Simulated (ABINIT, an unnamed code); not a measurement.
# Quasiparticle gap of Sr3AsN (Pm-3m) in ABINIT, part 3 of 3

Wanted: ground state, empty states, screening and self-energy for Sr3AsN (Pm-3m).

ABINIT 10.8.3; PBEsol and many-body steps on it, plane waves. Known limits of the many-body steps: not at the basis limit; screening runs away on this mesh; no spin-orbit coupling; coarse k mesh.

So far. Step 4 (Empty states on the mesh, 2×2×2 mesh, 267 bands): On this mesh the gap is 0.403 eV. Step 5 (Screening, 2×2×2 mesh, 243 bands, screening to 176.9 eV): Local fields lower ε∞ by 9 %. The value itself is an artefact of the mesh, where one narrow direct gap carries too much weight.

## Step 6: Self-energy, 2×2×2 mesh, 243 bands, screening to 176.9 eV

The self-energy is evaluated for the states that the input lists, and the levels follow from it, in one-shot runs by the linearised quasiparticle equation.

This step: G0W0 on PBEsol, plane waves, norm-conserving pseudopotentials.

The input, run.abi:

```
acell 3*1.0 Angstrom
rprim 
  5.095669390000 0.000000000000 0.000000000000
  0.000000000000 5.095669390000 0.000000000000
  0.000000000000 0.000000000000 5.095669390000
ntypat 3
znucl 38 33 7
natom 5
typat 1 1 1 2 3
xred 
  0.000000000000 0.500000000000 0.500000000000
  0.500000000000 0.000000000000 0.500000000000
  0.500000000000 0.500000000000 0.000000000000
  0.000000000000 0.000000000000 0.000000000000
  0.500000000000 0.500000000000 0.500000000000
pp_dirpath "pseudos"
pseudos "Sr.upf, As.upf, N.upf"
ecut 44
ngkpt 2 2 2
nshiftk 1
shiftk 0 0 0
kptopt 1
chksymbreak 0
istwfk *1
occopt 1
irdwfk 1
optdriver 4
nband 243
gwcalctyp 0
ecutsigx 44
symsigma 1
nkptgw 1
kptgw 
  0.0000000000 0.0000000000 0.0000000000
bdgw 
  27 32
ecuteps 6.5
irdscr 1
ppmodel 1
indata_prefix "in"
outdata_prefix "out"
tmpdata_prefix "tmp"
```

The run is started by

```
> OMP_NUM_THREADS=1 mpirun -n 4 abinit run.abi > log
```

Numbers of over 12 decimals in the logs are rounded to 6 here.

Output:

```text
.Version 10.8.3 of ABINIT. v10.8.2 released Aug 2026.

 Symmetries : space group Pm -3 m (#221); Bravais cP (primitive cubic)
[... echo of the input left out ...]
== DATASET  1 ==================================================================
-   mpi_nproc: 4, omp_nthreads: 1 (-1 if OMP is not activated)

--- !DatasetInfo
iteration_state: {dtset: 1, }
dimensions: {natom: 5, nkpt: 4, mband: 243, nsppol: 1, nspinor: 1, nspden: 1, mpw: 12533, }
cutoff_energies: {ecut:  44.0, pawecutdg:  -1.0, }
electrons: {nelect:   5.80000000E+01, charge:   0.00000000E+00, occopt:   1.00000000E+00, tsmear:   1.00000000E-02, }

 SIGMA: Calculation of the GW corrections

 Based on a program developped by R.W. Godby, V. Olevano, G. Onida, and L. Reining.
 Incorporated in ABINIT by V. Olevano, G.-M. Rignanese, and M. Torrent.
.Using double precision arithmetic ; gwpc =  8

[... cell and pseudopotentials left out ...]
--------------------------------------------------------------------------------

 ==== K-mesh for the wavefunctions ====
 Number of points in the irreducible wedge :     4
[... list of points left out ...]
 Together with 48 symmetry operations and time-reversal symmetry
 yields     8 points in the full Brillouin Zone.

 ==== Q-mesh for screening function ====
 Number of points in the irreducible wedge :     4
[... list of points left out ...]
 Together with 48 symmetry operations and time-reversal symmetry
 yields     8 points in the full Brillouin Zone.

 vcoul_init : cutoff-mode = AUXILIARY_FUNCTION
 q-points for optical limit:   1
     1)      0.000010    0.000020    0.000030
 setmesh: FFT mesh size selected  =    60x   60x   60
          total number of points  =       216000

 Number of electrons calculated from density =   58.0000; Expected =   58.0000
 average of density, n =  0.064957
 r_s =    1.5432
 omega_plasma =   24.5850 [eV]

 === KS Band Gaps ===
  >>>> For spin  1
   Minimum direct gap =   0.4031 [eV], located at k-point      :   0.0000  0.0000  0.0000
   Fundamental gap    =   0.4031 [eV], Top of valence bands at :   0.0000  0.0000  0.0000
                                       Bottom of conduction at :   0.0000  0.0000  0.0000
 SIGMA fundamental parameters:
 PLASMON POLE MODEL  1
 number of plane-waves for SigmaX                12533
 number of plane-waves for SigmaC and W            739
 number of plane-waves for wavefunctions         12533
 number of bands                                   243
 number of independent spin polarizations            1
 number of spinorial components                      1
 number of k-points in IBZ                           4
 number of q-points in IBZ                           4
 number of symmetry operations                      48
 number of k-points in BZ                            8
 number of q-points in BZ                            8
 number of frequencies for dSigma/dE                 9
 frequency step for dSigma/dE [eV]                0.25
 number of omega for Sigma on real axis              0
 max omega for Sigma on real axis  [eV]           0.00
 zcut for avoiding poles [eV]                     0.10

 EPSILON^-1 parameters (SCR file):
 dimension of the eps^-1 matrix on file            739
 dimension of the eps^-1 matrix used               739
 number of plane-waves for wavefunctions         12533
 number of bands                                   243
 number of q-points in IBZ                           4
 number of frequencies                               2
 number of real frequencies                          1
 number of imag frequencies                          1

 matrix elements of self-energy operator (all in [eV])

 Perturbative Calculation

--- !SelfEnergy_ee
iteration_state: {dtset: 1, }
kpoint     : [   0.000,    0.000,    0.000, ]
spin       : 1
KS_gap     :    0.403
QP_gap     :    0.625
Delta_QP_KS:    0.222
data: !SigmaeeData |
     Band     E0 <VxcDFT>   SigX SigC(E0)      Z dSigC/dE  Sig(E)    E-E0       E
       27   6.452 -15.300 -18.259   3.065   0.746  -0.340 -15.221   0.079   6.531
       28   6.452 -15.300 -18.259   3.065   0.746  -0.340 -15.221   0.079   6.531
       29   6.452 -15.300 -18.259   3.065   0.746  -0.340 -15.221   0.079   6.531
       30   6.855  -9.771  -5.438  -3.957   0.800  -0.250  -9.469   0.301   7.156
       31   6.898  -8.375  -3.998  -4.067   0.806  -0.241  -8.125   0.250   7.148
       32   6.898  -8.375  -3.998  -4.067   0.806  -0.241  -8.125   0.250   7.148

== END DATASET(S) ==============================================================
================================================================================

 -outvars: echo values of variables after computation  --------
           etotal      0.0000000000E+00
            nband         243
             nkpt           4
          spgroup         221
 [... the other variables as echoed above ...]

 Calculation completed.
```

Numbers from this step:

* G0W0 gap on the points computed: 0.617 eV
* starting gap on the mesh: 0.4030 eV
* k of the valence top: 0, 0, 0
* k of the conduction bottom: 0, 0, 0
* Z at the valence top: 0.746
* Z at the conduction bottom: 0.806
* least direct G0W0 gap on the computed points: 0.617 eV

The gap on the mesh goes from 0.40 eV to 0.62 eV, a correction of +0.21 eV.

Limits: finite bands, cutoff and mesh; no spin-orbit coupling; coarse k mesh. v1 is the top filled band, c1 the lowest empty one. The levels before and after the correction (eV, zero at the valence-band top of each column):

```csv
,conduction bottom,valence top
Kohn-Sham,0.40,0.00
G0W0,0.62,0.00
```

```csv
,level,energy (eV)
Kohn-Sham,Γ v3-v1,0.000
Kohn-Sham,Γ c1,0.403
Kohn-Sham,Γ c2-c3,0.446
G0W0,Γ v3-v1,0.000
G0W0,Γ c1,0.625
G0W0,Γ c2-c3,0.617
```

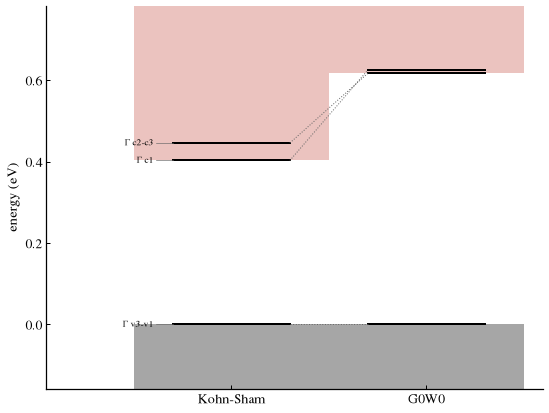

Levels before and after the correction. Shaded: valence and conduction bands.

## Step 8: Summary of results

| Property | Result |
| --- | --- |
| PBEsol gap | 0.40 eV, direct |
| G0W0 gap on the mesh | 0.62 eV |
| GW settings | 2×2×2 mesh, 243 bands, screening to 176.9 eV, Godby-Needs plasmon pole |
| known limits | not at the basis limit; screening runs away on this mesh; no spin-orbit coupling; coarse k mesh |

G0W0 moves the gap on the mesh from 0.40 eV to 0.62 eV (+0.21 eV), with Z of 0.75 and 0.81 at the edges. Local fields lower the RPA ε∞ on this mesh from 191.56 to 173.55; a Γ-centred mesh this coarse tends to raise both, most where the direct gap is narrow, while a short band sum lowers them. Only 1 of the mesh's irreducible points was corrected, so a valley elsewhere could overtake. The dearest step here is «empty states on the mesh». Bands and cutoff are finite, so the gap is not at the basis limit. The miss can reach some tenths of an eV and take either sign; the mesh is an error of its own. In the G0W0 run levels were corrected at 1 k point alone, so a gap called «on the mesh» is the least over those, and an edge elsewhere would be missed. The 2×2×2 mesh is coarse for this cell, which bears on the long-range parts of exchange and screening. On this mesh the RPA ε∞ passes 90, more than nearly any semiconductor shows; a coarse mesh does this where one point with a narrow direct gap carries much weight. The screening is then too strong, and the G0W0 gap should not be taken as the material's. The many-body steps are scalar-relativistic: spin-orbit coupling is not in them.

[Paths, hosts, dates, memory and timing lines, banners, echoed tables and standing remarks are left out of the program output.]

[Logs are printed without paths, hosts, clocks, repeated set-up lines and the standing remarks that a program may print on its own settings, such as how far it seeks lower states.]

[Runs of the session that timed out or met a known fault of the program may be left out.]

[Hosts, paths, dates, database ids (printed as entryN), source tags and the programs' standing remarks are cut or masked in the printed files.]

[G0W0 gaps are taken among the corrected bands and points alone; a level outside them can change the order at an edge.]

[Where the unnamed code stands beside ABINIT at settings called matched, ABINIT's density can come from a denser mesh and the files from another edition; pairs whose starting gaps differed by over 0.03 eV were left out, so agreement reads better than it is.]
